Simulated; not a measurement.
# PtSeS3: one candidate of a structure search, part 2 of 4

Where does this trial cell of PtSeS3 go when cell and atoms are let free?

DFT PBE, scalar-relativistic, plane waves, PAW. Earlier steps stand in the parts before.

### 4 Coarse relaxation

Contents of input.yaml:

```yaml
crystal:
  lattice:
    - [3.51981396, 2.03216554, 2.89764972]
    - [-3.51981396, 2.03216554, 2.89764972]
    - [0.0, -4.06433107, 2.89764972]
  atoms:
    - { symbol: Pt, position: [0.0, 0.0, 0.0] }
    - { symbol: Se, position: [0.5, 0.5, 0.5] }
    - { symbol: S, position: [0.5, 0.01860029, 0.98139971] }
    - { symbol: S, position: [0.01860029, 0.98139971, 0.5] }
    - { symbol: S, position: [0.98139971, 0.5, 0.01860029] }
basis:
  ecutwfc: 420
kpoints:
  mp_grid: { grid: [3, 3, 3] }
hamiltonian:
  xc: pbe
scf:
  occupations: { method: gaussian, width: 0.1 }
  lower_state_search: "off"
output:
  forces: true
  stress: true
  eigenvalues: true
relax:
  adjacent_minimum: "off"
  f_tol: 0.04
  max_steps: 70
  cell: { stress_tol: 0.4 }
```

The run is started by

```console
> dft run input.yaml --threads 1 --pin off --max-ram 2560MiB --backend cpu --events-out ev --progress --plain --runs-dir out
```

Output:

```text
Warning: RAYON_NUM_THREADS=1 ignored (pool sized by the plan → 1); use --threads N
Engine: dft, aarch64-unknown-linux-gnu
Pseudopotentials: kind: paw
Pseudopotential: Pt, paw, valence charge 18, recommended cutoff 420 eV (normal), Pt.paw
Pseudopotential: Se, paw, valence charge 16, recommended cutoff 420 eV (normal), Se.paw
Pseudopotential: S, paw, valence charge 6, recommended cutoff 420 eV (normal), S.paw
Functional definition: PBE
  parameter kappa = 0.804
  parameter beta = 0.06672455060314922
  exchange = pbe_x(kappa = kappa, mu = beta*pi^2/3)
  correlation = pbe_c(beta = beta)
Crystal: 5 atoms, lattice volume = 124.359 Å³
Basis set: ecut = 420 eV, 2481 PW (Γ), exchange–correlation on 72×72×72 points (8 copies of the dense FFT grid, shifted against one another)
Bands: 32, of which v1, the nominal top of the filled ones, is band 26 counted from 1 (25 counted from 0)
Symmetry: 6 space group operations
Space group: R32 (ITA 155), of the structure as read, at distance tolerance 5.0e-5 Å
k-points: 6 of 27 (time reversal used)
Non-local potential: Pt, projectors of the file, l = 0: 3, l = 1: 2, l = 2: 2, l = 3: 1
Non-local potential: Se, projectors of the file, l = 0: 2, l = 1: 2, l = 2: 3, l = 3: 1
Non-local potential: S, projectors of the file, l = 0: 2, l = 1: 2, l = 2: 2
PAW form: soft (Blöchl's): semilocal exchange-correlation on the pseudo side does not see the compensation charge
PAW one-centre angular grid: Pt, 590 points (default); XC on 64 Gauss nodes
PAW one-centre angular grid: Se, 590 points (default); XC on 64 Gauss nodes
PAW one-centre angular grid: S, 110 points (default); XC on 64 Gauss nodes
Initial density: superposition of atomic densities (neutral atoms: chi_scale 0, normalization atom), corrected by the library's trained network
Initial wavefunctions: pseudopotential atomic-orbital guess
Functional: x = pbe(κ = 0.804, μ = 0.2195149727645171), c = pbe(β = 0.06672455060314922)
SCF iter   1: F=—  HF=-20694.310473 eV  |F-HF|=—  |Δ(HF+E_count)|=         —  Δρ=2.23e-2  dr2=1.98e0  ethr=1.77e-3  ⟨swp⟩=6.0  Hψ=788  notcnv=0
preconditioner: auto → Resta (q_TF=auto, 2.359 Å⁻¹)  ε∞=7.7  [insulator: Δε(μ)=0.196 eV  Ē_g=7.477 eV  σ=0.100 eV  W_gap=0.80  n_scr=26 (ndim 8)  ℏωp=19.4 eV  f_vac=0.007  D(μ)=2.87/eV (n_scr^D=18)  ε∞_Penn≈7.7]
SCF iter   2: F=—  HF=-20694.180880 eV  |F-HF|=—  |Δ(HF+E_count)|=   1.30e-1  Δρ=1.10e-2  dr2=5.10e-1  ethr=1.77e-3  ⟨swp⟩=1.0  Hψ=240  notcnv=0
preconditioner: auto → Kerker (q_TF=auto, 2.359 Å⁻¹)  [metal: Δε(μ)=0.087 eV  Ē_g=7.463 eV  σ=0.100 eV  W_gap=0.46  n_scr=26 (ndim 8)  ℏωp=19.4 eV  f_vac=0.008  D(μ)=6.67/eV (n_scr^D=80)]
SCF iter   3: F=—  HF=-20694.142376 eV  |F-HF|=—  |Δ(HF+E_count)|=   3.85e-2  Δρ=2.00e-3  dr2=9.83e-3  ethr=9.80e-4  ⟨swp⟩=1.5  Hψ=190  notcnv=0  defer=2
SCF iter   4: F=—  HF=-20694.142810 eV  |F-HF|=—  |Δ(HF+E_count)|=   4.34e-4  Δρ=4.86e-4  dr2=2.46e-4  ethr=1.89e-5  ⟨swp⟩=2.3  Hψ=260  notcnv=0  defer=2
SCF iter   5: F=—  HF=-20694.142681 eV  |F-HF|=—  |Δ(HF+E_count)|=   1.29e-4  Δρ=2.91e-4  dr2=1.39e-4  ethr=4.73e-7  ⟨swp⟩=2.0  Hψ=311  notcnv=0  defer=2
SCF iter   6: F=—  HF=-20694.142701 eV  |F-HF|=—  |Δ(HF+E_count)|=   1.95e-5  Δρ=1.54e-4  dr2=5.87e-5  ethr=2.68e-7  ⟨swp⟩=2.7  Hψ=317  notcnv=0  defer=2
SCF iter   7: F=—  HF=-20694.142716 eV  |F-HF|=—  |Δ(HF+E_count)|=   1.51e-5  Δρ=4.03e-5  dr2=4.52e-6  ethr=1.13e-7  ⟨swp⟩=1.0  Hψ=187  notcnv=0  defer=2
SCF iter   8: F=—  HF=-20694.142717 eV  |F-HF|=—  |Δ(HF+E_count)|=   1.84e-6  Δρ=8.45e-6  dr2=1.27e-7  ethr=8.69e-9  ⟨swp⟩=2.2  Hψ=256  notcnv=0  defer=2
SCF iter   9: F=-20694.142718 eV  HF=-20694.142718 eV  |F-HF|=5.48e-9  |Δ(HF+E_count)|=   2.01e-7  Δρ=2.26e-6  dr2=1.00e-8  ethr=1.92e-10  ⟨swp⟩=7.3  Hψ=807  notcnv=0
SCF 1 converged in 9 iterations: F = -20694.142718 eV  dr2 = 1.00e-8
relax step   1: F+E_penalty+E_count = -20694.14271764 eV  Δ(F+E_penalty+E_count) = +0.000e0 eV  max|allowed force component| = 2.602e-1 eV/Å  Δτ_max = 0.0000 Å  P = -10.046 GPa  Ω = 124.359 Å³  (9 SCF iters, dr2 threshold 1.00e-7 eV, accepted)
Crystal: 5 atoms, lattice volume = 107.545 Å³
Basis set: ecut = 420 eV, 2103 PW (Γ), exchange–correlation on 72×72×72 points (8 copies of the dense FFT grid, shifted against one another)
Initial density: handed on by an earlier stage of this run
Initial wavefunctions: those handed on with the density
iter 1 solved again at ethr=5.80e-4 eV; its pass at ethr=3.10e-3 eV (dr2=3.02e-1 eV) is discarded
SCF iter   1: F=—  HF=-20695.043746 eV  |F-HF|=—  |Δ(HF+E_count)|=         —  Δρ=1.23e-2  dr2=3.10e-1  ethr=5.80e-4  ⟨swp⟩=1.0  Hψ=937  notcnv=0
preconditioner: auto → Resta (q_TF=auto, 2.417 Å⁻¹)  ε∞=7.5  [insulator: Δε(μ)=0.183 eV  Ē_g=8.209 eV  σ=0.100 eV  W_gap=0.80  n_scr=26 (ndim 8)  ℏωp=20.9 eV  f_vac=0.001  D(μ)=3.40/eV (n_scr^D=26)  ε∞_Penn≈7.5]
SCF iter   2: F=—  HF=-20695.008981 eV  |F-HF|=—  |Δ(HF+E_count)|=   3.48e-2  Δρ=6.30e-3  dr2=8.18e-2  ethr=5.80e-4  ⟨swp⟩=1.0  Hψ=192  notcnv=0
SCF iter   3: F=—  HF=-20694.998329 eV  |F-HF|=—  |Δ(HF+E_count)|=   1.07e-2  Δρ=8.67e-4  dr2=5.45e-4  ethr=1.57e-4  ⟨swp⟩=1.2  Hψ=193  notcnv=0
SCF iter   4: F=—  HF=-20694.998614 eV  |F-HF|=—  |Δ(HF+E_count)|=   2.86e-4  Δρ=1.99e-4  dr2=3.96e-5  ethr=1.05e-6  ⟨swp⟩=2.3  Hψ=326  notcnv=0
SCF iter   5: F=—  HF=-20694.998747 eV  |F-HF|=—  |Δ(HF+E_count)|=   1.33e-4  Δρ=1.06e-4  dr2=1.74e-5  ethr=7.61e-8  ⟨swp⟩=2.0  Hψ=316  notcnv=0
SCF iter   6: F=—  HF=-20694.998749 eV  |F-HF|=—  |Δ(HF+E_count)|=   1.94e-6  Δρ=3.19e-5  dr2=1.54e-6  ethr=3.35e-8  ⟨swp⟩=2.0  Hψ=325  notcnv=0
SCF iter   7: F=-20694.998750 eV  HF=-20694.998750 eV  |F-HF|=9.33e-8  |Δ(HF+E_count)|=   4.26e-7  Δρ=1.19e-5  dr2=2.34e-7  ethr=9.62e-10  ⟨swp⟩=5.7  Hψ=732  notcnv=0
SCF 2 converged in 7 iterations: F = -20694.998750 eV  dr2 = 2.34e-7
relax step   2: F+E_penalty+E_count = -20694.99874970 eV  Δ(F+E_penalty+E_count) = -8.560e-1 eV  max|allowed force component| = 4.255e-1 eV/Å  Δτ_max = 0.0785 Å  P = -3.347 GPa  Ω = 107.545 Å³  energy of the carried Pulay correction = +1.379e-3 eV  (7 SCF iters, dr2 threshold 5.00e-7 eV, accepted)
Crystal: 5 atoms, lattice volume = 99.713 Å³
Basis set: ecut = 420 eV, 1935 PW (Γ), exchange–correlation on 72×72×72 points (8 copies of the dense FFT grid, shifted against one another)
iter 1 solved again at ethr=2.17e-4 eV; its pass at ethr=3.10e-3 eV (dr2=1.13e-1 eV) is discarded
SCF iter   1: F=—  HF=-20695.384222 eV  |F-HF|=—  |Δ(HF+E_count)|=         —  Δρ=1.16e-2  dr2=1.13e-1  ethr=2.17e-4  ⟨swp⟩=1.0  Hψ=948  notcnv=0
preconditioner: auto → Kerker (q_TF=auto, 2.448 Å⁻¹)  [metal: Δε(μ)=0.057 eV  Ē_g=8.623 eV  σ=0.100 eV  W_gap=0.30  n_scr=26 (ndim 8)  ℏωp=21.7 eV  f_vac=0.000  D(μ)=5.25/eV (n_scr^D=56)]
SCF iter   2: F=—  HF=-20695.367864 eV  |F-HF|=—  |Δ(HF+E_count)|=   1.64e-2  Δρ=6.53e-3  dr2=4.12e-2  ethr=2.16e-4  ⟨swp⟩=1.0  Hψ=192  notcnv=0
SCF iter   3: F=—  HF=-20695.358964 eV  |F-HF|=—  |Δ(HF+E_count)|=   8.90e-3  Δρ=1.10e-3  dr2=1.28e-3  ethr=7.93e-5  ⟨swp⟩=2.0  Hψ=295  notcnv=0
SCF iter   4: F=—  HF=-20695.359265 eV  |F-HF|=—  |Δ(HF+E_count)|=   3.02e-4  Δρ=2.78e-4  dr2=1.23e-4  ethr=2.47e-6  ⟨swp⟩=2.0  Hψ=292  notcnv=0
SCF iter   5: F=—  HF=-20695.359310 eV  |F-HF|=—  |Δ(HF+E_count)|=   4.50e-5  Δρ=9.39e-5  dr2=1.03e-5  ethr=2.37e-7  ⟨swp⟩=2.0  Hψ=318  notcnv=0
SCF iter   6: F=—  HF=-20695.359317 eV  |F-HF|=—  |Δ(HF+E_count)|=   7.02e-6  Δρ=4.33e-5  dr2=2.72e-6  ethr=1.98e-8  ⟨swp⟩=2.0  Hψ=325  notcnv=0
SCF iter   7: F=-20695.359318 eV  HF=-20695.359317 eV  |F-HF|=1.51e-7  |Δ(HF+E_count)|=   1.06e-7  Δρ=1.41e-5  dr2=2.49e-7  ethr=9.62e-10  ⟨swp⟩=3.3  Hψ=840  notcnv=0
SCF 3 converged in 7 iterations: F = -20695.359318 eV  dr2 = 2.49e-7
relax step   3: F+E_penalty+E_count = -20695.35931760 eV  Δ(F+E_penalty+E_count) = -3.606e-1 eV  max|allowed force component| = 7.395e-1 eV/Å  Δτ_max = 0.1934 Å  P = +2.860 GPa  Ω = 99.713 Å³  energy of the carried Pulay correction = +2.093e-3 eV  (7 SCF iters, dr2 threshold 5.00e-7 eV, accepted)
[... from here on, the SCF cycles and remarks between the steps are left out ...]
relax step   4: F+E_penalty+E_count = -20695.87880208 eV  Δ(F+E_penalty+E_count) = -5.195e-1 eV  max|allowed force component| = 6.808e-1 eV/Å  Δτ_max = 0.1952 Å  P = +2.330 GPa  Ω = 99.843 Å³  energy of the carried Pulay correction = +2.080e-3 eV  (7 SCF iters, dr2 threshold 5.00e-7 eV, accepted)
relax step   5: F+E_penalty+E_count = -20696.14710257 eV  Δ(F+E_penalty+E_count) = -2.683e-1 eV  max|allowed force component| = 2.253e-1 eV/Å  Δτ_max = 0.1931 Å  P = +3.472 GPa  Ω = 99.165 Å³  energy of the carried Pulay correction = +2.144e-3 eV  (7 SCF iters, dr2 threshold 5.00e-7 eV, accepted)
relax step   6: F+E_penalty+E_count = -20696.33453555 eV  Δ(F+E_penalty+E_count) = -1.874e-1 eV  max|allowed force component| = 1.356e-1 eV/Å  Δτ_max = 0.0128 Å  P = -0.621 GPa  Ω = 103.662 Å³  energy of the carried Pulay correction = +1.727e-3 eV  (7 SCF iters, dr2 threshold 5.00e-7 eV, accepted)
relax step   7: F+E_penalty+E_count = -20696.46526811 eV  Δ(F+E_penalty+E_count) = -1.307e-1 eV  max|allowed force component| = 2.154e-1 eV/Å  Δτ_max = 0.0139 Å  P = -0.149 GPa  Ω = 103.423 Å³  energy of the carried Pulay correction = +1.748e-3 eV  (6 SCF iters, dr2 threshold 5.00e-7 eV, accepted)
relax step   8: F+E_penalty+E_count = -20696.50355777 eV  Δ(F+E_penalty+E_count) = -3.829e-2 eV  max|allowed force component| = 1.697e-1 eV/Å  Δτ_max = 0.0428 Å  P = -0.353 GPa  Ω = 103.959 Å³  energy of the carried Pulay correction = +1.700e-3 eV  (8 SCF iters, dr2 threshold 5.00e-7 eV, accepted)
relax step   9: F+E_penalty+E_count = -20696.51130878 eV  Δ(F+E_penalty+E_count) = -7.751e-3 eV  max|allowed force component| = 4.226e-2 eV/Å  Δτ_max = 0.0383 Å  P = -0.205 GPa  Ω = 103.322 Å³  energy of the carried Pulay correction = +1.758e-3 eV  (6 SCF iters, dr2 threshold 5.00e-7 eV, accepted)
relax step  10: F+E_penalty+E_count = -20696.51184410 eV  Δ(F+E_penalty+E_count) = -5.353e-4 eV  max|allowed force component| = 5.191e-3 eV/Å  Δτ_max = 0.0060 Å  P = +0.066 GPa  Ω = 103.078 Å³  energy of the carried Pulay correction = +1.780e-3 eV  (6 SCF iters, dr2 threshold 1.12e-7 eV, accepted)
Basis set: ecut = 420 eV, 1991 PW (Γ), exchange–correlation on 64×64×64 points (8 copies of the dense FFT grid, shifted against one another)
Initial wavefunctions: pseudopotential atomic-orbital guess (no wavefunctions were taken with the density)
iter 1 solved again at ethr=1.96e-7 eV; its pass at ethr=3.10e-3 eV (dr2=1.02e-4 eV) is discarded
SCF iter   1: F=—  HF=-20696.510990 eV  |F-HF|=—  |Δ(HF+E_count)|=         —  Δρ=5.25e-4  dr2=1.70e-5  ethr=1.96e-7  ⟨swp⟩=3.0  Hψ=1283  notcnv=0
preconditioner: auto → LDOS  [metal: Δε(μ)=0.080 eV  Ē_g=8.574 eV  σ=0.100 eV  W_gap=0.42  n_scr=20 (ndim 8)  ℏωp=21.3 eV  f_vac=0.010  D(μ)=6.09/eV (n_scr^D=62)  β→1.0]
SCF iter   2: F=—  HF=-20696.513369 eV  |F-HF|=—  |Δ(HF+E_count)|=   2.38e-3  Δρ=5.00e-5  dr2=1.81e-6  ethr=3.28e-8  ⟨swp⟩=2.0  Hψ=350  notcnv=0
SCF iter   3: F=—  HF=-20696.513360 eV  |F-HF|=—  |Δ(HF+E_count)|=   8.62e-6  Δρ=1.50e-5  dr2=1.82e-7  ethr=3.47e-9  ⟨swp⟩=2.0  Hψ=350  notcnv=0
SCF iter   4: F=—  HF=-20696.513361 eV  |F-HF|=—  |Δ(HF+E_count)|=   5.59e-7  Δρ=3.90e-6  dr2=9.37e-9  ethr=3.49e-10  ⟨swp⟩=2.0  Hψ=326  notcnv=0
SCF iter   5: F=-20696.513361 eV  HF=-20696.513361 eV  |F-HF|=1.82e-11  |Δ(HF+E_count)|=   2.95e-8  Δρ=1.05e-6  dr2=1.80e-9  ethr=6.15e-12  ⟨swp⟩=4.5  Hψ=730  notcnv=0
SCF 11 converged in 5 iterations: F = -20696.513361 eV  dr2 = 1.80e-9
relax step  11: F+E_penalty+E_count = -20696.51336087 eV  Δ(F+E_penalty+E_count) = -1.517e-3 eV  max|allowed force component| = 5.084e-3 eV/Å  Δτ_max = 0.0000 Å  P = +0.123 GPa  Ω = 103.078 Å³  stress off target by 2.27e-1 GPa  SCF on the basis re-selected at this cell (its energy is not comparable with the rows above)  (5 SCF iters)
basis re-selected at this cell: Δ(F+E_penalty+E_count) = -1.517e-3 eV, ΔP = +0.056 GPa vs the last step (what re-selecting the basis moved, of the pressure what is left beyond the Pulay correction that the steps carried, after the strain that the cell walked since its last selection, with what the two solves' SCF thresholds leave and, on support functions, any second-order correction that the steps lacked; it is no measure of the basis error at this ecutwfc). The dense FFT grid was sized anew with the basis: this SCF ran on 32×32×32 points, the steps before it on 36×36×36, so part of this shift can come from that change (see relax.cell in the input reference). This SCF's stress stands 2.27e-1 GPa from its target on what of the cell is left free (relax.cell.stress_tol is 4.00e-1 GPa) and its largest allowed force component is 5.08e-3 eV/Å (relax.f_tol is 4.00e-2 eV/Å): within both
SCF converged after 5 iterations
Free energy (F): -20696.513361 eV
Harris-Foulkes:  -20696.513361 eV  (|F-HF|=1.82e-11)
Internal energy: -20696.482912 eV  (E = F + TS)
E sigma→0 (E₀):  -20696.498136 eV
Entropy (-TS):   -0.030449 eV (-6.090 meV/atom)
Fermi energy:    8.588147 eV
--- Per-component energies (eV) ---
  E_band       = -741.127769
  E_kinetic    = 1068.152347
  E_local      = -5540.425722  (includes V_loc(G=0)·N_el)
  E_nonlocal   = -306.304174
  E_hartree    = 2390.979044
  E_xc         = -652.955673
  E_vxc        = -657.562016  (∫ρ·V_xc dr)
  E_paw        = -13167.183432  (= ΣΔE_a)
  E_vpaw       = -86.948401  (= ΣTr[D̂ρ^β])
  E_aug_tail   = -0.000368  (compensation charges beyond the density's cutoff)
  E_ewald      = -4488.744934
  E_smearing   = -0.030449  (= −TS)
  E_closure    = 0.000000  (closes the sum)
  Σ components = -20696.513361   (vs F -20696.513361, Δ=0.00e0)
--- Forces (eV/Å), atoms counted from 1 ---
  atom   1  Pt     0.00000000    -0.00000000     0.00000000
  atom   2  Se     0.00000000    -0.00000000     0.00000000
  atom   3  S      0.00254179    -0.00440252     0.00000000
  atom   4  S     -0.00508359     0.00000000    -0.00000000
  atom   5  S      0.00254179     0.00440252    -0.00000000
  max |Σ_I F_I| component: 2.06e-16 eV/Å
--- Stress (GPa, compression-positive) ---
        0.070421      -0.000000      -0.000000
       -0.000000       0.070421       0.000000
       -0.000000       0.000000       0.226673
  P = ⅓ Tr σ = 0.1225 GPa (1.225 kbar)
--- Band table (eV; the first three rows and the last of 6) ---
  k-point 0: bands = ["-89.9940", "-44.3455", "-44.1699", "-44.1699", "-40.0750", "-40.0750", "-39.8464", "-39.8464", "-39.7720", "-6.8437", "-3.9363", "-3.9363", "-3.0754", "2.3907", "2.3907", "3.8199", "4.1546", "4.1546", "5.2899", "6.8002", "6.9452", "6.9452", "7.1746", "7.1746", "7.4687", "7.8524", "8.3078", "8.3078", "11.1409", "11.1977", "11.1977", "14.3303"]
  k-point 1: bands = ["-89.9940", "-44.3456", "-44.1701", "-44.1699", "-40.0750", "-40.0750", "-39.8464", "-39.8464", "-39.7720", "-6.3952", "-4.8309", "-3.9765", "-2.5894", "2.6653", "3.0169", "3.3105", "3.7531", "4.3369", "5.0317", "6.0176", "6.3724", "6.6299", "6.8648", "7.0924", "7.2445", "8.1295", "8.3022", "9.1230", "10.6083", "11.1541", "13.0223", "14.8962"]
  k-point 2: bands = ["-89.9940", "-44.3457", "-44.1702", "-44.1700", "-40.0750", "-40.0750", "-39.8464", "-39.8464", "-39.7720", "-6.2485", "-4.5186", "-4.2229", "-2.6727", "2.3743", "2.6760", "3.2382", "3.8340", "4.0720", "4.4970", "5.4668", "5.8736", "6.4244", "7.2607", "7.3943", "7.6361", "8.5400", "8.8595", "9.7589", "11.1157", "11.4708", "13.8665", "14.7490"]
  k-point 5: bands = ["-89.9940", "-44.3459", "-44.1702", "-44.1701", "-40.0750", "-40.0750", "-39.8464", "-39.8464", "-39.7720", "-5.9893", "-4.6766", "-4.1926", "-2.5551", "1.6406", "2.8080", "3.0460", "3.3758", "3.8902", "4.3800", "5.1148", "5.7820", "6.5230", "7.0966", "7.7099", "8.2391", "8.7847", "9.6486", "10.5178", "11.1484", "11.3449", "14.3104", "15.5643"]
--- Relaxed structure (10 steps of the walk, 10 accepted, 1 SCFs on fresh bases) ---
  F+E_penalty+E_count = -20696.51336087 eV   max|allowed force component| = 5.084e-3 eV/Å   (the final SCF, on the basis selected at the relaxed cell)
  cell:  # Å, volume = 103.0783 Å³
    - [3.0048687050606544, 1.7348617576417706, 3.2955314338340553]
    - [-3.0048687050606544, 1.7348617576417706, 3.2955314338340553]
    - [-3.210348252058762e-33, -3.4697235095969825, 3.295531436827622]
  atoms:
    - { symbol: Pt, position: [-2.276481577201772e-18, 2.504117031371051e-18, -2.276354556222145e-19] }
    - { symbol: Se, position: [0.5, 0.5000000000000001, 0.5000000000000001] }
    - { symbol: S, position: [0.5, 0.09793344730683778, 0.9020665526931622] }
    - { symbol: S, position: [0.09793344730683778, 0.9020665526931624, 0.5000000000000001] }
    - { symbol: S, position: [0.9020665526931622, 0.4999999999999999, 0.0979334473068379] }
```

Run time: 36 s. Hardware: 1 thread of Arm Neoverse V1, shared host; peak memory 0.35 GiB.

Relaxation path:

| step | energy from step 1 (eV/cell) | largest force component (eV/Å) | pressure (GPa) | volume (Å³) |
| --- | --- | --- | --- | --- |
| 1 | 0.0000 | 0.2602 | -10.05 | 124.36 |
| 2 | -0.8560 | 0.4255 | -3.35 | 107.54 |
| 3 | -1.2166 | 0.7395 | 2.86 | 99.71 |
| 4 | -1.7361 | 0.6808 | 2.33 | 99.84 |
| 5 | -2.0044 | 0.2253 | 3.47 | 99.16 |
| 6 | -2.1918 | 0.1356 | -0.62 | 103.66 |
| 7 | -2.3226 | 0.2154 | -0.15 | 103.42 |
| 8 | -2.3608 | 0.1697 | -0.35 | 103.96 |
| 9 | -2.3686 | 0.0423 | -0.21 | 103.32 |
| 10 | -2.3691 | 0.0052 | 0.07 | 103.08 |
| 11 | -2.3706 | 0.0051 | 0.12 | 103.08 |

Step 1 is the start. Step 11 repeats the geometry before it on a plane-wave basis chosen anew for that cell, so its energy need not be comparable with the rows above.

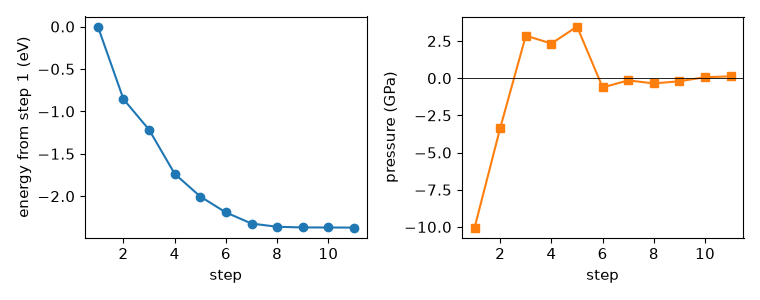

Energy and pressure along the relaxation.

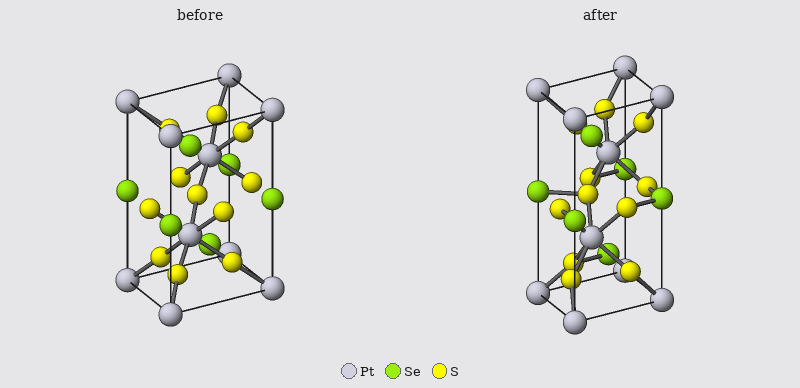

The structure before (left) and after (right) the relaxation, drawn at the same scale.

Lengths and angles in the start's conventional setting:

|  | before | after | change |
| --- | --- | --- | --- |
| a (Å) | 7.040 | 6.010 | -14.6 % |
| b (Å) | 7.040 | 6.010 | -14.6 % |
| c (Å) | 8.693 | 9.887 | +13.7 % |
| volume (Å³/atom) | 24.87 | 20.62 | -17.1 % |
| shortest distance (Å) | 2.499 | 2.416 | -3.3 % |
| space group (0.01 Å) | R32 | R32 | same |

Forces and stress were held to the start's 6 operations: a distortion of lower symmetry was not tested.

(Continued in part 3 of 4.)
